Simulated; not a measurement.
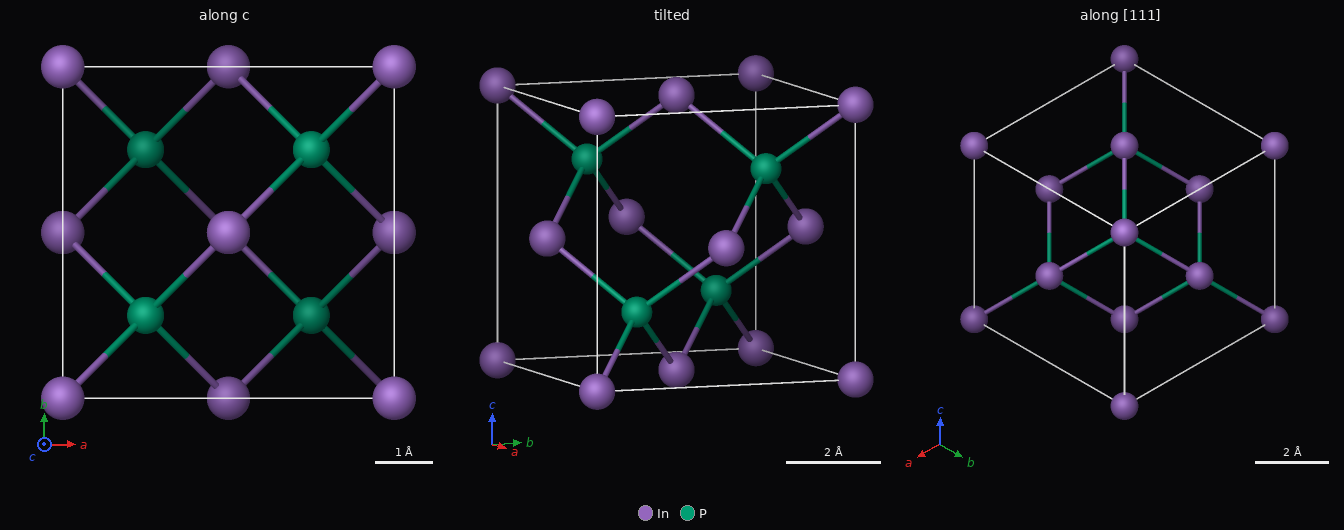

Ball-and-stick drawing of the structure, looking along the c axis, slightly off an axis and along [111]. The parallelepiped is the conventional unit cell.

The compound is InP. The structure has F-43m (No. 216) symmetry and a face-centred cubic lattice. Among the common structure types it is zinc blende (sphalerite type). One cell contains 4 In, 4 P, 8 atoms in all. Each In atom has four P in a tetrahedral arrangement at about 2.6 Å around it. Around each P lie four In in a tetrahedral arrangement at about 2.6 Å. The bonds build a three-dimensional framework.

Starting structure: a structure listed in the Materials Project. Earlier steps of the study may have refined or changed the cell and positions. It was run through an electronic-structure code as a DFT input.

Cost: the PBE+D3(BJ) single point behind this (2 atoms in its input) took 0.68 s on one thread of Intel Xeon 6975P-C (Granite Rapids), with a peak memory of 0.35 GiB. The host was shared, so the time is rough. The program was a development build.
